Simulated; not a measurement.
Single-point calculation of Hf20SN20O7 (part 1 of 2)

Hf20SN20O7 (defect cell, 48 atoms in the cell), computed with DFT PBE, scalar-relativistic, plane waves, PAW, spin-polarised.

The structure derives from a Materials Project entry.

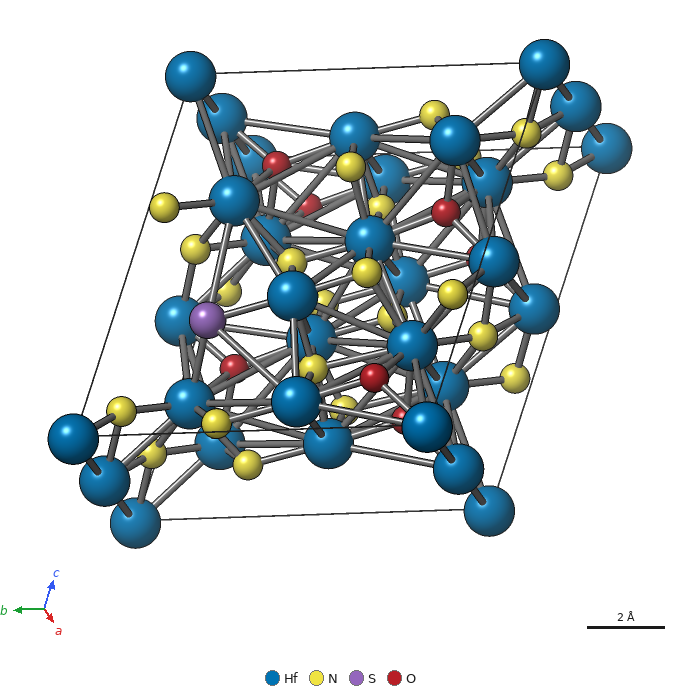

Fig. 1: The input geometry (ball-and-stick view of the cell of the calculation, seen at an oblique angle). An atom can appear more than once, as a periodic image.

Input file:
```yaml
crystal:
  lattice:
    - [0.0, -6.13496, 0.0]
    - [2.777507, 1.53374, 8.786681]
    - [-10.419142, 0.0, 0.0]
  atoms:
    - { symbol: Hf, position: [0.1063639915, 0.4255314503, 0.1020259456] }
    - { symbol: Hf, position: [0.3605940281, 0.4287070938, 0.6046370485] }
    - { symbol: Hf, position: [0.6052583888, 0.4232794844, 0.1021428214] }
    - { symbol: Hf, position: [0.852325882, 0.4197424059, 0.6052719877] }
    - { symbol: Hf, position: [0.2031199851, 0.8146204708, 0.6914793728] }
    - { symbol: Hf, position: [0.7031413926, 0.8145694626, 0.6984100206] }
    - { symbol: Hf, position: [0.4604996752, 0.8193588037, 0.1914999425], spin: 0.2 }
    - { symbol: Hf, position: [0.9496369679, 0.8205613039, 0.1925775123], spin: 0.2 }
    - { symbol: Hf, position: [0.0474021615, 0.1993937514, 0.8013058833] }
    - { symbol: Hf, position: [0.5512964276, 0.197441344, 0.8021844296] }
    - { symbol: Hf, position: [0.3013539853, 0.1965556777, 0.2941363622] }
    - { symbol: Hf, position: [0.7971903864, 0.196085618, 0.2962338168] }
    - { symbol: Hf, position: [0.1330794041, 0.5416454188, 0.4035248282], spin: 0.2 }
    - { symbol: Hf, position: [0.3931988933, 0.5769699917, 0.9027418526] }
    - { symbol: Hf, position: [0.6439433561, 0.5768743401, 0.4025868542] }
    - { symbol: Hf, position: [0.8951982121, 0.578341079, 0.9018378726] }
    - { symbol: Hf, position: [0.0015607673, 0.002422569, -0.0062754702] }
    - { symbol: Hf, position: [0.4990948396, 0.0009332765, -0.0068606948] }
    - { symbol: Hf, position: [0.2561012969, 0.0292371314, 0.5100647262], spin: 0.2 }
    - { symbol: Hf, position: [0.7479736185, -0.0038175334, 0.4920698078] }
    - { symbol: "N", position: [0.1221686982, 0.492250908, 0.7555988359] }
    - { symbol: "N", position: [0.6249907207, 0.4961885668, 0.755476797] }
    - { symbol: "N", position: [0.3690453302, 0.4752519427, 0.2554727997] }
    - { symbol: "N", position: [0.8673264419, 0.4751890963, 0.2555881019] }
    - { symbol: "N", position: [0.0108779845, 0.0544629443, 0.363598688] }
    - { symbol: "N", position: [0.2635362032, 0.0581381265, 0.8669290253] }
    - { symbol: "N", position: [0.5163652144, 0.0590862064, 0.3662233087] }
    - { symbol: "N", position: [0.7647020613, 0.0561108962, 0.8661828234] }
    - { symbol: "N", position: [0.0864895085, 0.3388304586, 0.4507586742] }
    - { symbol: "N", position: [0.3381024223, 0.3555910284, 0.9437684787] }
    - { symbol: "N", position: [0.5873980418, 0.352987996, 0.4443301571] }
    - { symbol: "N", position: [0.8383500493, 0.3537668363, 0.9425045462] }
    - { symbol: "N", position: [0.1618536601, 0.6485371676, 0.0619116087] }
    - { symbol: "N", position: [0.4118799255, 0.6453096799, 0.5638504527] }
    - { symbol: "N", position: [0.6621889246, 0.6483183405, 0.0637376447] }
    - { symbol: "N", position: [0.9103551979, 0.64404673, 0.563372238] }
    - { symbol: "N", position: [0.237743977, 0.9504940585, 0.122802065] }
    - { symbol: "N", position: [0.4871025658, 0.9525972434, 0.6278420294] }
    - { symbol: "N", position: [0.7378948306, 0.9526118785, 0.1224464014] }
    - { symbol: "N", position: [0.9880453973, 0.9528255224, 0.6274824017] }
    - { symbol: S, position: [0.1961037808, 0.7782963642, 0.3593294603], spin: 0.2 }
    - { symbol: O, position: [0.4445126623, 0.7869156052, 0.8433804106] }
    - { symbol: O, position: [0.6954656012, 0.7838816539, 0.340908123] }
    - { symbol: O, position: [0.9484138105, 0.7872594445, 0.844337998] }
    - { symbol: O, position: [0.0524563569, 0.211678136, 0.1482471727] }
    - { symbol: O, position: [0.3080925257, 0.2255524638, 0.6644205996] }
    - { symbol: O, position: [0.5530862173, 0.2107012867, 0.1481466553] }
    - { symbol: O, position: [0.8011624742, 0.2106367384, 0.6519463277] }
magnetization:
  spin_polarized: true
basis:
  ecutwfc: 420
  fft_grid_basis: typed
kpoints:
  mp_grid: { grid: [2, 2, 1] }
hamiltonian:
  xc: pbe
  pseudopotentials: { kind: paw }
scf:
  occupations: { method: gaussian, width: 0.05 }
output:
  forces: true
  stress: false
  eigenvalues: true
  bader: true
  write_density: true
  volumetric_format: npy
  populations: true
```

Machine: 4 threads of Intel Xeon (Granite Rapids), 32 GiB of memory available, shared host.

Launched with:
```bash
dft run input.yaml --threads 4 --pin off --max-ram 10240MiB --backend cpu --events-out ev --progress --plain --runs-dir out
```

Output:
```
Engine: dft, x86_64-unknown-linux-gnu
Pseudopotentials: kind: paw
Pseudopotential: Hf, paw, valence charge 26, recommended cutoff 420 eV (normal), Hf.paw
Pseudopotential: N, paw, valence charge 5, recommended cutoff 420 eV (normal), N.paw
Pseudopotential: S, paw, valence charge 6, recommended cutoff 420 eV (normal), S.paw
Pseudopotential: O, paw, valence charge 6, recommended cutoff 420 eV (normal), O.paw
Functional definition: PBE
  parameter kappa = 0.804
  parameter beta = 0.06672455060314922
  exchange = pbe_x(kappa = kappa, mu = beta*pi^2/3)
  correlation = pbe_c(beta = beta)
Crystal: 48 atoms, lattice volume = 561.654 Å³
Basis set: ecut = 420 eV, 10975 PW (Γ), exchange–correlation on 90×128×144 points (8 copies of the dense FFT grid, shifted against one another)
Bands: 402, of which v1, the nominal top of the filled ones, is band 334 counted from 1 (333 counted from 0)
Symmetry: 1 space group operations
Space group: P1 (ITA 1), of the structure as read, at distance tolerance 8.3e-5 Å
Magnetic group: BNS 1.1 (UNI 1), of the structure as read, at distance tolerance 8.3e-5 Å
k-points: 4
Non-local potential: Hf, projectors of the file, l = 0: 3, l = 1: 2, l = 2: 2, l = 3: 3
Non-local potential: N, projectors of the file, l = 0: 2, l = 1: 2, l = 2: 1
Non-local potential: S, projectors of the file, l = 0: 2, l = 1: 2, l = 2: 2
Non-local potential: O, projectors of the file, l = 0: 2, l = 1: 2, l = 2: 1
PAW form: soft (Blöchl's): semilocal exchange-correlation on the pseudo side does not see the compensation charge
PAW one-centre angular grid: Hf, 590 points (default); XC on 64 Gauss nodes
PAW one-centre angular grid: N, 110 points (default); XC on 64 Gauss nodes
PAW one-centre angular grid: S, 110 points (default); XC on 64 Gauss nodes
PAW one-centre angular grid: O, 110 points (default); XC on 64 Gauss nodes
Initial density: superposition of atomic densities (chi_scale 0.1, normalization cell, long waves kept (reshape's long-wave potential 0.49 eV rms))
Starting moments: Σ|m| = 1 μB on 5 of 48 sites
Initial wavefunctions: pseudopotential atomic-orbital guess
Functional: x = pbe(κ = 0.804, μ = 0.2195149727645171), c = pbe(β = 0.06672455060314922)
SCF iter   1: F=—  HF=-327076.336499 eV  |F-HF|=—  |Δ(HF+E_count)|=         —  Δρ=5.49e-2 (↑5.46e-2 ↓5.49e-2)  dr2=1.09e2  dr2_m=2.32e-2  M=0.096 μB ∫|m|=0.180 μB  β_m=0.30  ethr=3.10e-3  ⟨swp⟩=5.0  Hψ=9485  notcnv=0  defer=240
Mixer restart at iter 1: flushing history
preconditioner: auto → Kerker (q_TF=auto, 2.808 Å⁻¹)  [metal: Δε(μ)=0.031 eV  Ē_g=18.010 eV  σ=0.050 eV  W_gap=0.34  n_scr=222 (ndim 8)  ℏωp=39.3 eV  f_vac=0.000  D(μ)=8.28/eV (n_scr^D=46)]
spin=Collinear: Kerker preconditioning applied to the charge; magnetization (m = ρ↑ − ρ↓) channel mixes plain (no charge-response kernel on spin).
SCF iter   2: F=—  HF=-327065.235145 eV  |F-HF|=—  |Δ(HF+E_count)|=    1.11e1  Δρ=3.00e-2 (↑2.96e-2 ↓3.00e-2)  dr2=4.40e1  dr2_m=1.24e-2  M=0.042 μB ∫|m|=0.127 μB  β_m=0.45  ethr=3.10e-3  ⟨swp⟩=2.0  Hψ=5793  notcnv=0  defer=487
preconditioner: auto → Resta (q_TF=auto, 2.808 Å⁻¹)  ε∞=5.8  [insulator: Δε(μ)=0.077 eV  Ē_g=17.890 eV  σ=0.050 eV  W_gap=0.72  n_scr=222 (ndim 8)  ℏωp=39.3 eV  f_vac=0.000  D(μ)=4.71/eV (n_scr^D=14)  ε∞_Penn≈5.8]
spin=Collinear: Resta preconditioning applied to the charge; magnetization (m = ρ↑ − ρ↓) channel mixes plain (no charge-response kernel on spin).
SCF iter   3: F=—  HF=-327058.960405 eV  |F-HF|=—  |Δ(HF+E_count)|=    6.27e0  Δρ=1.38e-2 (↑1.36e-2 ↓1.38e-2)  dr2=9.18e0  dr2_m=1.57e-3  M=0.004 μB ∫|m|=0.060 μB  β_m=0.64  ethr=3.10e-3  ⟨swp⟩=2.4  Hψ=4109  notcnv=0  defer=476
SCF iter   4: F=—  HF=-327056.780911 eV  |F-HF|=—  |Δ(HF+E_count)|=    2.18e0  Δρ=5.68e-3 (↑5.68e-3 ↓5.62e-3)  dr2=9.15e-1  dr2_m=4.73e-5  M=0.000 μB ∫|m|=0.012 μB  β_m=0.64  ethr=1.37e-3  ⟨swp⟩=3.0  Hψ=4310  notcnv=0  defer=476
SCF iter   5: F=—  HF=-327056.643760 eV  |F-HF|=—  |Δ(HF+E_count)|=   1.37e-1  Δρ=2.34e-3 (↑2.32e-3 ↓2.34e-3)  dr2=1.78e-1  dr2_m=3.36e-5  M=-0.002 μB ∫|m|=0.004 μB  β_m=0.74  ethr=1.37e-4  ⟨swp⟩=2.8  Hψ=5798  notcnv=0  defer=480
SCF iter   6: F=—  HF=-327056.652169 eV  |F-HF|=—  |Δ(HF+E_count)|=   8.41e-3  Δρ=1.06e-3 (↑1.06e-3 ↓1.06e-3)  dr2=2.97e-2  dr2_m=7.33e-7  M=-0.001 μB ∫|m|=0.002 μB  β_m=0.64  ethr=2.66e-5  ⟨swp⟩=2.0  Hψ=5920  notcnv=0  defer=480
SCF iter   7: F=—  HF=-327056.638457 eV  |F-HF|=—  |Δ(HF+E_count)|=   1.37e-2  Δρ=3.87e-4 (↑3.87e-4 ↓3.87e-4)  dr2=5.31e-3  dr2_m=1.26e-7  M=-0.001 μB ∫|m|=0.001 μB  β_m=0.73  ethr=4.44e-6  ⟨swp⟩=2.0  Hψ=5890  notcnv=0  defer=480
SCF iter   8: F=—  HF=-327056.640574 eV  |F-HF|=—  |Δ(HF+E_count)|=   2.12e-3  Δρ=2.15e-4 (↑2.15e-4 ↓2.14e-4)  dr2=1.08e-3  dr2_m=6.67e-8  M=-0.001 μB ∫|m|=0.001 μB  β_m=0.80  ethr=7.95e-7  ⟨swp⟩=2.0  Hψ=5858  notcnv=0  defer=480
SCF iter   9: F=—  HF=-327056.640826 eV  |F-HF|=—  |Δ(HF+E_count)|=   2.52e-4  Δρ=1.09e-4 (↑1.09e-4 ↓1.09e-4)  dr2=2.75e-4  dr2_m=5.21e-9  M=-0.000 μB ∫|m|=0.001 μB  β_m=0.77  ethr=1.61e-7  ⟨swp⟩=2.0  Hψ=5798  notcnv=0  defer=480
SCF iter  10: F=—  HF=-327056.640828 eV  |F-HF|=—  |Δ(HF+E_count)|=   2.54e-6  Δρ=3.69e-5 (↑3.66e-5 ↓3.69e-5)  dr2=3.10e-5  dr2_m=2.20e-9  M=-0.000 μB ∫|m|=0.000 μB  β_m=0.75  ethr=4.12e-8  ⟨swp⟩=2.0  Hψ=5870  notcnv=0  defer=480
SCF iter  11: F=—  HF=-327056.640826 eV  |F-HF|=—  |Δ(HF+E_count)|=   2.37e-6  Δρ=1.51e-5 (↑1.50e-5 ↓1.51e-5)  dr2=5.32e-6  dr2_m=5.06e-10  M=-0.000 μB ∫|m|=0.000 μB  β_m=0.83  ethr=4.64e-9  ⟨swp⟩=2.0  Hψ=5850  notcnv=0  defer=480
SCF iter  12: F=—  HF=-327056.640829 eV  |F-HF|=—  |Δ(HF+E_count)|=   3.22e-6  Δρ=1.02e-5 (↑1.02e-5 ↓1.01e-5)  dr2=2.73e-6  dr2_m=1.58e-10  M=-0.000 μB ∫|m|=0.000 μB  β_m=0.73  ethr=7.96e-10  ⟨swp⟩=2.0  Hψ=5886  notcnv=0  defer=480
SCF iter  13: F=—  HF=-327056.640829 eV  |F-HF|=—  |Δ(HF+E_count)|=   5.40e-7  Δρ=3.31e-6 (↑3.29e-6 ↓3.31e-6)  dr2=2.99e-7  dr2_m=5.70e-11  M=-0.000 μB ∫|m|=0.000 μB  β_m=0.73  ethr=4.09e-10  ⟨swp⟩=2.0  Hψ=5886  notcnv=0  defer=480
SCF iter  14: F=—  HF=-327056.640829 eV  |F-HF|=—  |Δ(HF+E_count)|=   1.00e-7  Δρ=1.61e-6 (↑1.61e-6 ↓1.61e-6)  dr2=5.45e-8  dr2_m=2.43e-11  M=-0.000 μB ∫|m|=0.000 μB  β_m=0.81  ethr=4.48e-11  ⟨swp⟩=2.0  Hψ=5774  notcnv=0  defer=480
SCF iter  15: F=-327056.640829 eV  HF=-327056.640829 eV  |F-HF|=1.16e-8  |Δ(HF+E_count)|=   3.81e-8  Δρ=8.68e-7 (↑8.68e-7 ↓8.68e-7)  dr2=1.88e-8  dr2_m=1.03e-11  M=-0.000 μB ∫|m|=0.000 μB  ethr=8.16e-12  ⟨swp⟩=9.0  Hψ=15801  notcnv=0
SCF 1 converged in 15 iterations: F = -327056.640829 eV  dr2 = 1.88e-8
  greatest PAW one-centre occupation: 0.999 electrons in one spin orbital (limit 2), on the Hf atom at site 16 (counted from 0), in its partial waves of l = 0
```

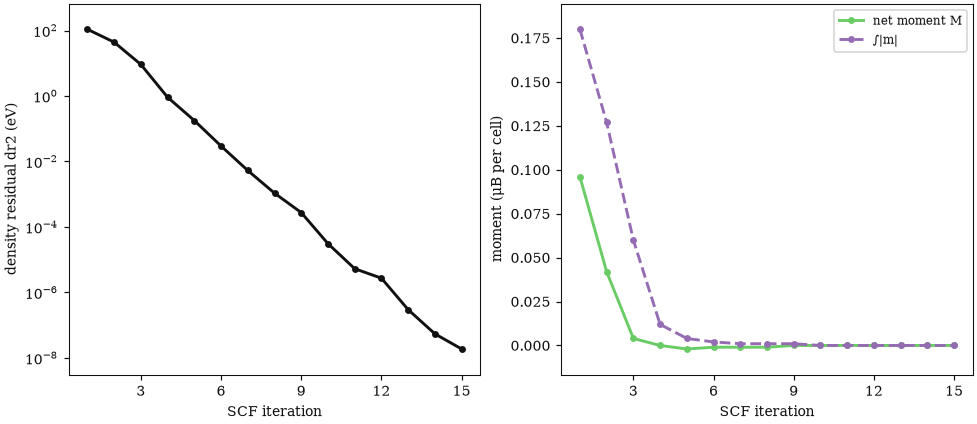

Fig. 2: Convergence of the self-consistent field: density residual dr2 and magnetic moment against the SCF iteration. The residual falls at every step. The net moment stays at 0.0 μB per cell, and ∫|m| falls to zero.

```
WARN: the starting moments were not kept: the SCF closed with an absolute magnetisation of 5.0e-5 μB, where they sum to 1 μB in size (5 sites). That is at most 0.1 of that sum. Measured as dr2_m measures the in/out step, that magnetisation stands 3.3e-11 eV from none, at or under the dr2_threshold of 1.0e-7 eV: it is no larger than a step whose dr2_m would equal this threshold. The system may hold no moment; this SCF shows only that its start led to no more than that. To try another start: raise the starting moments (crystal.atoms[].spin, magnetization.per_species, magnetization.initial_magnetization, or on a non-collinear deck that types none of these the spinor_matrix: blocks that start its atoms; where the total moment is fixed, keep their sum and leave initial_magnetization as it is; typed ones take the place of any that the run laid by itself, positive ones on a crystal's lanthanoids without a Hubbard term where scf.initial_density.shell_occupations: [] is typed) or, if the notice of its spin-set hold's release reads "site moments contracting" or "site moments show no strong build", lengthen the hold (scf.mixing.spin_hold: { on: { confirm: 4 } }). Each may lead to a state that holds a moment. A second SCF, from the converged charge density, with the starting moments and any scf.initial_density.shell_occupations laid on it anew, would have followed, and was not run: the deck does not ask for one (magnetization.retry_lost_moments is false, the default). To let it run, set magnetization.retry_lost_moments: true and run the deck again, where that key's refused combinations let it; where memory then withholds it, that run's warning says so.
SCF converged after 15 iterations
Magnetization: -0.0000 μB (334.0000 up, 334.0000 down)
Absolute magnetization: 0.0001 μB (∫|ρ↑−ρ↓|, with the PAW one-centre terms)
Spin contamination: 0.0000 ħ² per cell (⟨S²⟩ above its minimum at these occupations)
Per-site moments (μB) at R_I (Å): [(-5.816277611055337e-7, 0.8925219996815925), (-8.27473200548317e-7, 0.8821711469925699), (-1.2927308532633113e-6, 0.8879110781887131), (-6.335568681705093e-7, 0.8764613458717091), (-3.761095236041992e-7, 0.9137828919755696), (-5.662071361559657e-7, 0.918980675842334), (-1.35452822462363e-6, 0.903780421660873), (-1.3635010065895399e-7, 0.9042509672032689), (2.9692745824377587e-8, 0.8971850481788518), (-1.0394054643537018e-6, 0.8950671607489558), (-5.901130702936276e-7, 0.9007958892896547), (-3.933107614981134e-7, 0.9069783167157862), (-6.154479680226024e-7, 0.8544227668514739), (-9.75321286756837e-7, 0.8835543849268814), (-6.583590725088676e-7, 0.8931968600350262), (-6.615173025278317e-7, 0.8795458025977181), (-1.0944745644788085e-7, 0.8691083300182649), (-1.1940616269633681e-6, 0.8714612411061705), (-5.458411122011485e-7, 0.8358344911972593), (-5.286498618761548e-7, 0.8702316950176675), (5.440188972545224e-7, 0.8795458025977181), (2.4838208907172745e-7, 0.8797801113218422), (3.389955638815557e-7, 0.8833483271027837), (6.020123274757035e-7, 0.8767966028224158), (-8.532316353317526e-8, 0.9069986200022583), (-4.321843368888326e-8, 0.8974638327267763), (1.8822661059638502e-7, 0.9052413272849338), (-6.23665589522034e-8, 0.9004086964710023), (3.213329007354149e-8, 0.8544227668514739), (-6.065939621098293e-8, 0.9066963356728552), (-1.7579908167184816e-7, 0.9081430926927724), (1.1519817944999389e-7, 0.912267433523628), (1.2251278109422218e-7, 0.9097463262178589), (1.7604445418642225e-8, 0.8920312606870833), (1.21903783351732e-7, 0.9182513548607341), (-1.2353350315250465e-7, 0.9140111723850616), (2.109575600629401e-7, 0.8988749068481555), (2.651883797488789e-7, 0.9090818143850897), (2.7970014123440184e-7, 0.8984564117036491), (1.1491904553360131e-7, 0.9079217683998468), (4.08839583622493e-8, 0.9738664450573791), (2.4856897865149748e-9, 0.8720596553518871), (2.1307417422974122e-8, 0.8702316950176675), (6.444905472028792e-8, 0.8744305964215642), (2.4610677333924258e-8, 0.8691083300182649), (6.376537616518817e-8, 0.8358344911972593), (1.2042698743670833e-7, 0.8714612411061705), (1.0010433826983212e-7, 0.8764613458717091)]
Free energy (F): -327056.640829 eV
Harris-Foulkes:  -327056.640829 eV  (|F-HF|=1.16e-8)
Internal energy: -327056.626454 eV  (E = F + TS)
E sigma→0 (E₀):  -327056.633641 eV
Entropy (-TS):   -0.014375 eV (-0.299 meV/atom)
Fermi energy:    20.257484 eV
--- Per-component energies (eV) ---
  E_band       = 1951.501004
  E_kinetic    = 12434.357617
  E_local      = -107036.225547  (includes V_loc(G=0)·N_el)
  E_nonlocal   = -23589.359782
  E_hartree    = 49974.418414
  E_xc         = -7840.700743
  E_vxc        = -7632.606487  (∫ρ·V_xc dr)
  E_paw        = -142805.946590  (= ΣΔE_a)
  E_vpaw       = 27826.473895  (= ΣTr[D̂ρ^β])
  E_aug_tail   = 0.019201  (compensation charges beyond the density's cutoff)
  E_ewald      = -108193.189024
  E_smearing   = -0.014375  (= −TS)
  E_closure    = 0.000000  (closes the sum)
  Σ components = -327056.640829   (vs F -327056.640829, Δ=0.00e0)
--- Forces (eV/Å), atoms counted from 1 ---
  atom   1  Hf    -0.01183302     0.00415472     0.00505020
  atom   2  Hf    -0.00122931    -0.00030430     0.00249815
  atom   3  Hf    -0.00979228    -0.00174181     0.00231362
  atom   4  Hf    -0.00183598    -0.00165939     0.00427829
  atom   5  Hf     0.00603068     0.00272312     0.00032894
  atom   6  Hf     0.01304010    -0.00195348     0.00999298
  atom   7  Hf    -0.02422211     0.00679935     0.00647030
  atom   8  Hf    -0.02780801    -0.00496643     0.00748972
  atom   9  Hf     0.00167805    -0.00655760    -0.00747343
  atom  10  Hf     0.00765158     0.00494408    -0.00763360
  atom  11  Hf    -0.00588240     0.00422663    -0.00859191
  atom  12  Hf     0.00086180    -0.00064948    -0.00294680
  atom  13  Hf     0.01551493     0.00166903     0.01037266
  atom  14  Hf    -0.01102885    -0.00342954    -0.00199211
  atom  15  Hf     0.00345796    -0.00005064     0.00669464
  atom  16  Hf    -0.00920194    -0.00024923    -0.00189615
  atom  17  Hf    -0.00529811    -0.00055489     0.00037880
  atom  18  Hf    -0.00438698     0.00177878     0.00596112
  atom  19  Hf     0.01105482     0.00269014    -0.00742760
  atom  20  Hf     0.01214445    -0.00510992    -0.01718809
  atom  21  N      0.00140570     0.00298133    -0.00048870
  atom  22  N      0.00329324     0.00062588    -0.00115203
  atom  23  N      0.00279303     0.00101590    -0.00684751
  atom  24  N      0.00270122    -0.00329009    -0.00600568
  atom  25  N     -0.00379723    -0.00827179     0.01122581
  atom  26  N      0.00057038     0.00029612     0.00843774
  atom  27  N     -0.00236007     0.00580021     0.01107297
  atom  28  N     -0.00492431    -0.00103005     0.00503546
  atom  29  N     -0.00524277    -0.00412376     0.00443622
  atom  30  N      0.00879241    -0.00120947     0.00229335
  atom  31  N     -0.00458597     0.00208090    -0.00071810
  atom  32  N      0.00853976     0.00165702     0.00149880
  atom  33  N      0.01606164    -0.00195956    -0.01088808
  atom  34  N     -0.00674225    -0.00733322    -0.00493801
  atom  35  N      0.01604052     0.00117823    -0.00740769
  atom  36  N     -0.00761545     0.00707609    -0.00645010
  atom  37  N      0.01070205    -0.00031700    -0.00431297
  atom  38  N     -0.00920550    -0.00985140    -0.00120152
  atom  39  N      0.01521346    -0.00090476    -0.00468284
  atom  40  N     -0.01018990     0.00750691     0.00156811
  atom  41  S      0.02411397     0.00618440     0.00099674
  atom  42  O     -0.01298185    -0.00291170    -0.01008952
  atom  43  O      0.00539288    -0.00065150     0.00200208
  atom  44  O     -0.01797523     0.00323400    -0.00609028
  atom  45  O      0.00970298    -0.00067028    -0.00078477
  atom  46  O     -0.00430236    -0.00061255     0.00761784
  atom  47  O      0.00382626     0.00092142    -0.00358830
```

Timing: the run behind this (48 atoms in its input) took 2.4 min of wall time on 4 threads of Intel Xeon 6975P-C (Granite Rapids). The machine was shared, and the program was a development build.
